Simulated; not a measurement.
# YP: one candidate of a structure search

Where does this trial cell of YP go when cell and atoms are let free?

Method: DFT PBE, scalar-relativistic, plane waves, PAW.

## (1) The system as given

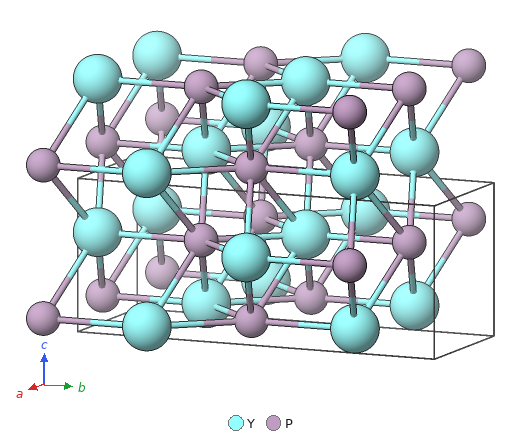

The starting structure, seen slightly off an axis (yttrium light teal, phosphorus pink). 2×1×2 cells are drawn. The cell drawn here is the conventional one.

Coordinates:

```
Y P
1.0
     2.10345   -5.60912    0.00000
     2.10345    5.60912    0.00000
     0.00000    0.00000    4.47353
Y P
2 2
Direct
  0.36069 0.63931 0.75000
  0.63931 0.36069 0.25000
  0.07059 0.92941 0.75000
  0.92941 0.07059 0.25000
```

The cell is invented: species swapped into a database cell of SrPd (Cmcm, No. 63), with Y on the Sr sites and P on the Pd sites. The dimensions are guesses.

## (2) The guess as it stands, on a coarse mesh

input.yaml reads:

```yaml
crystal:
  lattice:
    - [2.1034508, -5.60911611, 0.0]
    - [2.1034508, 5.60911611, 0.0]
    - [0.0, 0.0, 4.47353082]
  atoms:
    - { symbol: "Y", position: [0.36068655, 0.63931345, 0.75] }
    - { symbol: "Y", position: [0.63931345, 0.36068655, 0.25] }
    - { symbol: P, position: [0.07059173, 0.92940827, 0.75] }
    - { symbol: P, position: [0.92940827, 0.07059173, 0.25] }
basis:
  ecutwfc: 420
kpoints:
  mp_grid: { grid: [4, 4, 4] }
hamiltonian:
  xc: pbe
scf:
  occupations: { method: gaussian, width: 0.1 }
  lower_state_search: "off"
output:
  forces: true
  stress: true
  eigenvalues: true
```

Run with:

```console
dft run input.yaml --threads 1 --pin off --max-ram 2560MiB --backend cpu --events-out ev --progress --plain --runs-dir out
```

Standard output, shortened:

```text
[...]
SCF converged after 7 iterations
Free energy (F): -9212.250189 eV
[...]
E sigma→0 (E₀):  -9212.247015 eV
Entropy (-TS):   -0.006347 eV (-1.587 meV/atom)
Fermi energy:    8.437357 eV
[...]
--- Forces (eV/Å), atoms counted from 1 ---
  atom   1  Y      0.00000000    -0.44804693    -0.00000000
  atom   2  Y      0.00000000     0.44804693     0.00000000
  atom   3  P      0.00000000    -1.33218941    -0.00000000
  atom   4  P      0.00000000     1.33218941     0.00000000
[...]
--- Stress (GPa, compression-positive) ---
      -15.756470       0.000000      -0.000000
        0.000000     -13.976582      -0.000000
       -0.000000      -0.000000      -7.090612
  P = ⅓ Tr σ = -12.2746 GPa (-122.746 kbar)
--- Band table (eV; the first three rows and the last of 21) ---
  k-point 0: bands = ["-34.7927", "-34.7724", "-14.8247", "-14.7851", "-14.6884", "-14.6765", "-14.6550", "-14.6482", "-2.9539", "0.0458", "5.0215", "5.3535", "5.9483", "6.5320", "8.2621", "8.8416", "9.2917", "9.3160", "9.3596", "9.9751"]
[...]
```

Wall time 2.5 s (1 thread of Intel Xeon Platinum 8488C (Sapphire Rapids), shared host); peak memory 0.43 GiB.

Read-out: pressure -12.3 GPa, largest force 1.33 eV/Å, gap on this mesh none (metal). A cheap, loose relaxation comes first.

## (3) Rough relaxation on the coarse mesh

input.yaml, as its differences from that of step 2:

```diff
@@ -23 +23,6 @@
   eigenvalues: true
+relax:
+  adjacent_minimum: "off"
+  f_tol: 0.04
+  max_steps: 70
+  cell: { stress_tol: 0.4 }
```

Run with:

```console
dft run input.yaml --threads 1 --pin off --max-ram 2560MiB --backend cpu --events-out ev --progress --plain --runs-dir out
```

Standard output:

```text
Warning: RAYON_NUM_THREADS=1 ignored (pool sized by the plan → 1); use --threads N
Engine: dft, x86_64-unknown-linux-gnu
Pseudopotentials: kind: paw
Pseudopotential: Y, paw, valence charge 11, recommended cutoff 420 eV (normal), Y.paw
Pseudopotential: P, paw, valence charge 5, recommended cutoff 420 eV (normal), P.paw
Functional definition: PBE
  parameter kappa = 0.804
  parameter beta = 0.06672455060314922
  exchange = pbe_x(kappa = kappa, mu = beta*pi^2/3)
  correlation = pbe_c(beta = beta)
Crystal: 4 atoms, lattice volume = 105.562 Å³
Basis set: ecut = 420 eV, 2035 PW (Γ), exchange–correlation on 90×90×60 points (8 copies of the dense FFT grid, shifted against one another)
Bands: 20, of which v1, the nominal top of the filled ones, is band 16 counted from 1 (15 counted from 0)
Symmetry: 8 space group operations
Space group: Cmcm (ITA 63), of the structure as read, at distance tolerance 4.7e-5 Å
k-points: 21 of 64
Non-local potential: Y, projectors of the file, l = 0: 3, l = 1: 2, l = 2: 2, l = 3: 1
Non-local potential: P, projectors of the file, l = 0: 2, l = 1: 2, l = 2: 2
PAW form: soft (Blöchl's): semilocal exchange-correlation on the pseudo side does not see the compensation charge
PAW one-centre angular grid: Y, 590 points (default); XC on 64 Gauss nodes
PAW one-centre angular grid: P, 110 points (default); XC on 64 Gauss nodes
Initial density: superposition of atomic densities (neutral atoms: chi_scale 0, normalization atom), corrected by the library's trained network
Initial wavefunctions: pseudopotential atomic-orbital guess
Functional: x = pbe(κ = 0.804, μ = 0.2195149727645171), c = pbe(β = 0.06672455060314922)
SCF iter   1: F=—  HF=-9212.253408 eV  |F-HF|=—  |Δ(HF+E_count)|=         —  Δρ=3.04e-3  dr2=1.42e-2  ethr=1.77e-3  ⟨swp⟩=6.7  Hψ=2194  notcnv=0
preconditioner: auto → Kerker (q_TF=auto, 2.236 Å⁻¹)  [metal: Δε(μ)=0.049 eV  Ē_g=5.755 eV  σ=0.100 eV  W_gap=0.27  n_scr=20 (ndim 8)  ℏωp=14.5 eV  f_vac=0.000  D(μ)=1.38/eV (n_scr^D=4)]
SCF iter   2: F=—  HF=-9212.250243 eV  |F-HF|=—  |Δ(HF+E_count)|=   3.17e-3  Δρ=1.67e-3  dr2=3.38e-3  ethr=4.44e-5  ⟨swp⟩=2.5  Hψ=819  notcnv=0
SCF iter   3: F=—  HF=-9212.250175 eV  |F-HF|=—  |Δ(HF+E_count)|=   6.84e-5  Δρ=3.26e-4  dr2=1.48e-4  ethr=1.06e-5  ⟨swp⟩=2.0  Hψ=553  notcnv=0
SCF iter   4: F=—  HF=-9212.250187 eV  |F-HF|=—  |Δ(HF+E_count)|=   1.21e-5  Δρ=1.04e-4  dr2=2.01e-5  ethr=4.64e-7  ⟨swp⟩=2.6  Hψ=593  notcnv=0
SCF iter   5: F=—  HF=-9212.250189 eV  |F-HF|=—  |Δ(HF+E_count)|=   1.92e-6  Δρ=2.91e-5  dr2=1.43e-6  ethr=6.28e-8  ⟨swp⟩=2.6  Hψ=644  notcnv=0
SCF iter   6: F=—  HF=-9212.250189 eV  |F-HF|=—  |Δ(HF+E_count)|=   2.67e-7  Δρ=8.25e-6  dr2=1.54e-7  ethr=4.48e-9  ⟨swp⟩=2.2  Hψ=579  notcnv=0
SCF iter   7: F=-9212.250189 eV  HF=-9212.250189 eV  |F-HF|=1.51e-10  |Δ(HF+E_count)|=   4.52e-9  Δρ=1.39e-6  dr2=2.75e-9  ethr=3.13e-10  ⟨swp⟩=6.7  Hψ=1708  notcnv=0
SCF 1 converged in 7 iterations: F = -9212.250189 eV  dr2 = 2.75e-9
relax step   1: F+E_penalty+E_count = -9212.25018884 eV  Δ(F+E_penalty+E_count) = +0.000e0 eV  max|allowed force component| = 1.332e0 eV/Å  Δτ_max = 0.0000 Å  P = -12.275 GPa  Ω = 105.562 Å³  (7 SCF iters, dr2 threshold 1.00e-7 eV, accepted)
Crystal: 4 atoms, lattice volume = 94.129 Å³
Basis set: ecut = 420 eV, 1833 PW (Γ), exchange–correlation on 90×90×60 points (8 copies of the dense FFT grid, shifted against one another)
Initial density: handed on by an earlier stage of this run
Initial wavefunctions: those handed on with the density
iter 1 solved again at ethr=7.24e-5 eV; its pass at ethr=3.10e-3 eV (dr2=2.32e-2 eV) is discarded
SCF iter   1: F=—  HF=-9213.435516 eV  |F-HF|=—  |Δ(HF+E_count)|=         —  Δρ=4.54e-3  dr2=2.38e-2  ethr=7.24e-5  ⟨swp⟩=2.3  Hψ=3229  notcnv=0
preconditioner: auto → Resta (q_TF=auto, 2.279 Å⁻¹)  ε∞=7.3  [insulator: Δε(μ)=0.141 eV  Ē_g=6.084 eV  σ=0.100 eV  W_gap=0.61  n_scr=20 (ndim 8)  ℏωp=15.3 eV  f_vac=0.000  D(μ)=1.25/eV (n_scr^D=4)  ε∞_Penn≈7.3]
SCF iter   2: F=—  HF=-9213.434592 eV  |F-HF|=—  |Δ(HF+E_count)|=   9.24e-4  Δρ=2.73e-3  dr2=7.49e-3  ethr=7.24e-5  ⟨swp⟩=1.6  Hψ=461  notcnv=0
SCF iter   3: F=—  HF=-9213.435326 eV  |F-HF|=—  |Δ(HF+E_count)|=   7.33e-4  Δρ=8.21e-4  dr2=1.16e-3  ethr=2.34e-5  ⟨swp⟩=2.2  Hψ=562  notcnv=0
SCF iter   4: F=—  HF=-9213.435298 eV  |F-HF|=—  |Δ(HF+E_count)|=   2.77e-5  Δρ=1.70e-4  dr2=2.47e-5  ethr=3.61e-6  ⟨swp⟩=2.0  Hψ=547  notcnv=0
SCF iter   5: F=—  HF=-9213.435319 eV  |F-HF|=—  |Δ(HF+E_count)|=   2.05e-5  Δρ=2.92e-5  dr2=7.67e-7  ethr=7.70e-8  ⟨swp⟩=2.4  Hψ=620  notcnv=0
SCF iter   6: F=-9213.435319 eV  HF=-9213.435319 eV  |F-HF|=4.39e-9  |Δ(HF+E_count)|=   3.67e-7  Δρ=3.85e-6  dr2=1.25e-8  ethr=1.25e-9  ⟨swp⟩=7.6  Hψ=1906  notcnv=0
SCF 2 converged in 6 iterations: F = -9213.435319 eV  dr2 = 1.25e-8
relax step   2: F+E_penalty+E_count = -9213.43531891 eV  Δ(F+E_penalty+E_count) = -1.185e0 eV  max|allowed force component| = 1.461e0 eV/Å  Δτ_max = 0.1241 Å  P = -7.658 GPa  Ω = 94.129 Å³  energy of the carried Pulay correction = +6.541e-4 eV  (6 SCF iters, dr2 threshold 4.00e-7 eV, accepted)
Crystal: 4 atoms, lattice volume = 86.809 Å³
Basis set: ecut = 420 eV, 1717 PW (Γ), exchange–correlation on 90×90×60 points (8 copies of the dense FFT grid, shifted against one another)
iter 1 solved again at ethr=1.86e-4 eV; its pass at ethr=3.10e-3 eV (dr2=5.97e-2 eV) is discarded
SCF iter   1: F=—  HF=-9214.140177 eV  |F-HF|=—  |Δ(HF+E_count)|=         —  Δρ=6.89e-3  dr2=6.03e-2  ethr=1.86e-4  ⟨swp⟩=1.7  Hψ=2951  notcnv=0
preconditioner: auto → Resta (q_TF=auto, 2.310 Å⁻¹)  ε∞=7.4  [insulator: Δε(μ)=0.472 eV  Ē_g=6.295 eV  σ=0.100 eV  W_gap=0.81  n_scr=20 (ndim 8)  ℏωp=15.9 eV  f_vac=0.000  D(μ)=0.73/eV (n_scr^D=2)  ε∞_Penn≈7.4]
SCF iter   2: F=—  HF=-9214.132788 eV  |F-HF|=—  |Δ(HF+E_count)|=   7.39e-3  Δρ=3.96e-3  dr2=1.69e-2  ethr=1.86e-4  ⟨swp⟩=1.9  Hψ=530  notcnv=0
SCF iter   3: F=—  HF=-9214.132235 eV  |F-HF|=—  |Δ(HF+E_count)|=   5.53e-4  Δρ=9.35e-4  dr2=9.06e-4  ethr=5.28e-5  ⟨swp⟩=2.0  Hψ=541  notcnv=0
SCF iter   4: F=—  HF=-9214.132312 eV  |F-HF|=—  |Δ(HF+E_count)|=   7.67e-5  Δρ=2.11e-4  dr2=3.91e-5  ethr=2.83e-6  ⟨swp⟩=2.0  Hψ=580  notcnv=0
SCF iter   5: F=—  HF=-9214.132338 eV  |F-HF|=—  |Δ(HF+E_count)|=   2.54e-5  Δρ=4.03e-5  dr2=1.53e-6  ethr=1.22e-7  ⟨swp⟩=2.9  Hψ=709  notcnv=0
SCF iter   6: F=-9214.132338 eV  HF=-9214.132338 eV  |F-HF|=1.61e-9  |Δ(HF+E_count)|=   5.00e-7  Δρ=5.94e-6  dr2=3.25e-8  ethr=1.25e-9  ⟨swp⟩=8.1  Hψ=2053  notcnv=0
SCF 3 converged in 6 iterations: F = -9214.132338 eV  dr2 = 3.25e-8
relax step   3: F+E_penalty+E_count = -9214.13233803 eV  Δ(F+E_penalty+E_count) = -6.970e-1 eV  max|allowed force component| = 7.192e-1 eV/Å  Δτ_max = 0.1950 Å  P = -1.284 GPa  Ω = 86.809 Å³  energy of the carried Pulay correction = +1.114e-3 eV  (6 SCF iters, dr2 threshold 4.00e-7 eV, accepted)
[... 12 lines left out ...]
relax step   4: F+E_penalty+E_count = -9214.25949137 eV  Δ(F+E_penalty+E_count) = -1.272e-1 eV  max|allowed force component| = 1.105e-1 eV/Å  Δτ_max = 0.1426 Å  P = +1.050 GPa  Ω = 85.761 Å³  energy of the carried Pulay correction = +1.183e-3 eV  (6 SCF iters, dr2 threshold 4.00e-7 eV, accepted)
[... 10 lines left out ...]
relax step   5: F+E_penalty+E_count = -9214.30010956 eV  Δ(F+E_penalty+E_count) = -4.062e-2 eV  max|allowed force component| = 2.422e-1 eV/Å  Δτ_max = 0.0342 Å  P = +0.775 GPa  Ω = 86.120 Å³  energy of the carried Pulay correction = +1.159e-3 eV  (5 SCF iters, dr2 threshold 4.00e-7 eV, accepted)
[... 11 lines left out ...]
relax step   6: F+E_penalty+E_count = -9214.33656761 eV  Δ(F+E_penalty+E_count) = -3.646e-2 eV  max|allowed force component| = 1.226e-1 eV/Å  Δτ_max = 0.0261 Å  P = +0.137 GPa  Ω = 87.613 Å³  energy of the carried Pulay correction = +1.062e-3 eV  (6 SCF iters, dr2 threshold 4.00e-7 eV, accepted)
[... 10 lines left out ...]
relax step   7: F+E_penalty+E_count = -9214.33981751 eV  Δ(F+E_penalty+E_count) = -3.250e-3 eV  max|allowed force component| = 4.858e-2 eV/Å  Δτ_max = 0.0166 Å  P = +0.067 GPa  Ω = 88.002 Å³  energy of the carried Pulay correction = +1.037e-3 eV  (5 SCF iters, dr2 threshold 4.00e-7 eV, accepted)
[... 9 lines left out ...]
relax step   8: F+E_penalty+E_count = -9214.34021824 eV  Δ(F+E_penalty+E_count) = -4.007e-4 eV  max|allowed force component| = 6.108e-3 eV/Å  Δτ_max = 0.0071 Å  P = +0.008 GPa  Ω = 88.183 Å³  energy of the carried Pulay correction = +1.025e-3 eV  (5 SCF iters, dr2 threshold 1.48e-7 eV, accepted)
Basis set: ecut = 420 eV, 1711 PW (Γ), exchange–correlation on 80×80×60 points (8 copies of the dense FFT grid, shifted against one another)
Initial wavefunctions: pseudopotential atomic-orbital guess (no wavefunctions were taken with the density)
iter 1 solved again at ethr=8.17e-8 eV; its pass at ethr=3.10e-3 eV (dr2=2.61e-5 eV) is discarded
SCF iter   1: F=—  HF=-9214.339687 eV  |F-HF|=—  |Δ(HF+E_count)|=         —  Δρ=5.66e-5  dr2=2.57e-7  ethr=8.17e-8  ⟨swp⟩=4.0  Hψ=3609  notcnv=0
preconditioner: auto → Resta (q_TF=auto, 2.304 Å⁻¹)  ε∞=7.5  [insulator: Δε(μ)=0.180 eV  Ē_g=6.224 eV  σ=0.100 eV  W_gap=0.73  n_scr=22 (ndim 8)  ℏωp=15.8 eV  f_vac=0.000  D(μ)=0.67/eV (n_scr^D=2)  ε∞_Penn≈7.5]
SCF iter   2: F=—  HF=-9214.339694 eV  |F-HF|=—  |Δ(HF+E_count)|=   7.49e-6  Δρ=2.97e-5  dr2=7.16e-8  ethr=8.03e-10  ⟨swp⟩=2.0  Hψ=591  notcnv=0
SCF iter   3: F=-9214.339695 eV  HF=-9214.339695 eV  |F-HF|=4.55e-11  |Δ(HF+E_count)|=   5.93e-7  Δρ=1.11e-6  dr2=7.69e-10  ethr=8.00e-12  ⟨swp⟩=5.0  Hψ=1995  notcnv=0
SCF 9 converged in 3 iterations: F = -9214.339695 eV  dr2 = 7.69e-10
relax step   9: F+E_penalty+E_count = -9214.33969466 eV  Δ(F+E_penalty+E_count) = +5.236e-4 eV  max|allowed force component| = 6.172e-3 eV/Å  Δτ_max = 0.0000 Å  P = +0.003 GPa  Ω = 88.183 Å³  stress off target by 5.19e-2 GPa  SCF on the basis re-selected at this cell (its energy is not comparable with the rows above)  (3 SCF iters)
basis re-selected at this cell: Δ(F+E_penalty+E_count) = +5.236e-4 eV, ΔP = -0.005 GPa vs the last step (what re-selecting the basis moved, of the pressure what is left beyond the Pulay correction that the steps carried, after the strain that the cell walked since its last selection, with what the two solves' SCF thresholds leave and, on support functions, any second-order correction that the steps lacked; it is no measure of the basis error at this ecutwfc). The dense FFT grid was sized anew with the basis: this SCF ran on 40×40×30 points, the steps before it on 45×45×30, so part of this shift can come from that change (see relax.cell in the input reference). This SCF's stress stands 5.19e-2 GPa from its target on what of the cell is left free (relax.cell.stress_tol is 4.00e-1 GPa) and its largest allowed force component is 6.17e-3 eV/Å (relax.f_tol is 4.00e-2 eV/Å): within both
SCF converged after 3 iterations
Free energy (F): -9214.339695 eV
Harris-Foulkes:  -9214.339695 eV  (|F-HF|=4.55e-11)
Internal energy: -9214.336366 eV  (E = F + TS)
E sigma→0 (E₀):  -9214.338030 eV
Entropy (-TS):   -0.003329 eV (-0.832 meV/atom)
Fermi energy:    10.222810 eV
--- Per-component energies (eV) ---
  E_band       = -177.696782
  E_kinetic    = 752.628103
  E_local      = -1222.142412  (includes V_loc(G=0)·N_el)
  E_nonlocal   = 167.172763
  E_hartree    = 384.763958
  E_xc         = -472.553390
  E_vxc        = -523.549928  (∫ρ·V_xc dr)
  E_paw        = -6789.331045  (= ΣΔE_a)
  E_vpaw       = -121.333872  (= ΣTr[D̂ρ^β])
  E_aug_tail   = 0.000013  (compensation charges beyond the density's cutoff)
  E_ewald      = -2034.874356
  E_smearing   = -0.003329  (= −TS)
  E_closure    = 0.000000  (closes the sum)
  Σ components = -9214.339695   (vs F -9214.339695, Δ=0.00e0)
--- Forces (eV/Å), atoms counted from 1 ---
  atom   1  Y      0.00000000    -0.00403628     0.00000000
  atom   2  Y     -0.00000000     0.00403628    -0.00000000
  atom   3  P      0.00000000    -0.00617181     0.00000000
  atom   4  P     -0.00000000     0.00617181    -0.00000000
  max |Σ_I F_I| component: 5.55e-17 eV/Å
--- Stress (GPa, compression-positive) ---
       -0.043429       0.000000      -0.000000
        0.000000       0.051919       0.000000
       -0.000000       0.000000       0.000397
  P = ⅓ Tr σ = 0.0030 GPa (0.030 kbar)
--- Band table (eV; the first three rows and the last of 21) ---
  k-point 0: bands = ["-32.1918", "-32.1479", "-12.4247", "-12.2622", "-12.1005", "-12.0926", "-12.0920", "-12.0797", "-0.6565", "0.8452", "6.9750", "8.6071", "9.3905", "9.4147", "9.8120", "10.3516", "10.5132", "10.6635", "11.0605", "12.6655"]
  k-point 1: bands = ["-32.1837", "-32.1526", "-12.3745", "-12.2929", "-12.1699", "-12.1253", "-12.0940", "-12.0880", "-0.1794", "1.0191", "6.9975", "7.1397", "8.3301", "8.7191", "8.8976", "9.0334", "11.1124", "11.6401", "12.5757", "13.0379"]
  k-point 2: bands = ["-32.1665", "-32.1665", "-12.3014", "-12.3014", "-12.2306", "-12.2306", "-12.0858", "-12.0858", "0.7675", "0.7675", "6.5596", "6.5596", "7.8760", "7.8760", "8.2889", "8.2889", "12.7604", "12.7604", "13.3299", "13.3299"]
  k-point 20: bands = ["-32.1664", "-32.1664", "-12.4434", "-12.4434", "-12.0882", "-12.0882", "-12.0861", "-12.0861", "1.0175", "1.0175", "5.4420", "5.4420", "8.5017", "8.5017", "8.5023", "8.5023", "12.9640", "12.9640", "13.1040", "13.1040"]
--- Relaxed structure (8 steps of the walk, 8 accepted, 1 SCFs on fresh bases) ---
  F+E_penalty+E_count = -9214.33969466 eV   max|allowed force component| = 6.172e-3 eV/Å   (the final SCF, on the basis selected at the relaxed cell)
  cell:  # Å, volume = 88.1835 Å³
    - [1.904921492374423, -5.5187115652099825, 2.446512250862839e-17]
    - [1.904921492374423, 5.5187115652099825, -2.446512250862839e-17]
    - [1.8799767357028897e-34, -1.9512072385576766e-17, 4.194134398943813]
  atoms:
    - { symbol: Y, position: [0.37156251196518414, 0.6284374880348158, 0.75] }
    - { symbol: Y, position: [0.6284374880348158, 0.37156251196518414, 0.24999999999999997] }
    - { symbol: P, position: [0.11846422049618743, 0.8815357795038125, 0.75] }
    - { symbol: P, position: [0.8815357795038125, 0.11846422049618743, 0.24999999999999997] }
```

Run time: 29 s. Hardware: 1 thread of Intel Xeon Platinum 8488C (Sapphire Rapids), shared host; peak memory 0.46 GiB.

Step by step:

```
step  energy from step 1 (eV/cell)  largest force component (eV/Å)  pressure (GPa)  volume (Å³)
   1                        0.0000                          1.3322          -12.27       105.56
   2                       -1.1851                          1.4613           -7.66        94.13
   3                       -1.8821                          0.7192           -1.28        86.81
   4                       -2.0093                          0.1105            1.05        85.76
   5                       -2.0499                          0.2422            0.78        86.12
   6                       -2.0864                          0.1226            0.14        87.61
   7                       -2.0896                          0.0486            0.07        88.00
   8                       -2.0900                          0.0061            0.01        88.18
   9                       -2.0895                          0.0062            0.00        88.18
```

Step 1 is the start. Step 9 repeats the geometry before it on a plane-wave basis chosen anew for that cell, so its energy need not be comparable with the rows above.

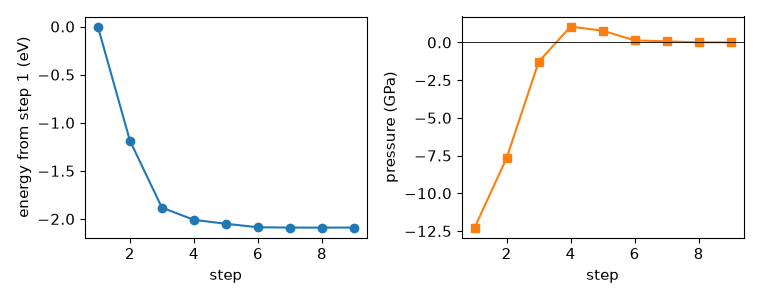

Energy and pressure along the relaxation.

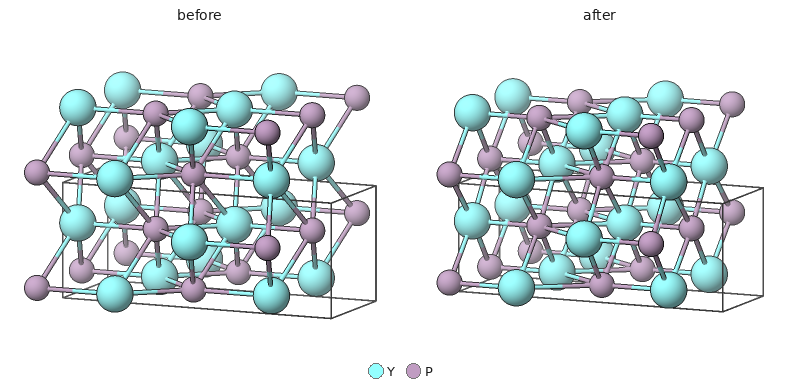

The structure before (left) and after (right) the relaxation, drawn at the same scale.

Lengths and angles in the start's conventional setting:

|  | before | after | change |
| --- | --- | --- | --- |
| a (Å) | 4.207 | 3.810 | -9.4 % |
| b (Å) | 11.218 | 11.037 | -1.6 % |
| c (Å) | 4.474 | 4.194 | -6.2 % |
| volume (Å³/atom) | 26.39 | 22.05 | -16.5 % |
| shortest distance (Å) | 2.741 | 2.794 | +1.9 % |
| space group (0.01 Å) | Cmcm | Cmcm | same |

The run keeps the 8 symmetry operations of the start, so it could not have lowered the symmetry.

(Continued in part 2 of 3.)
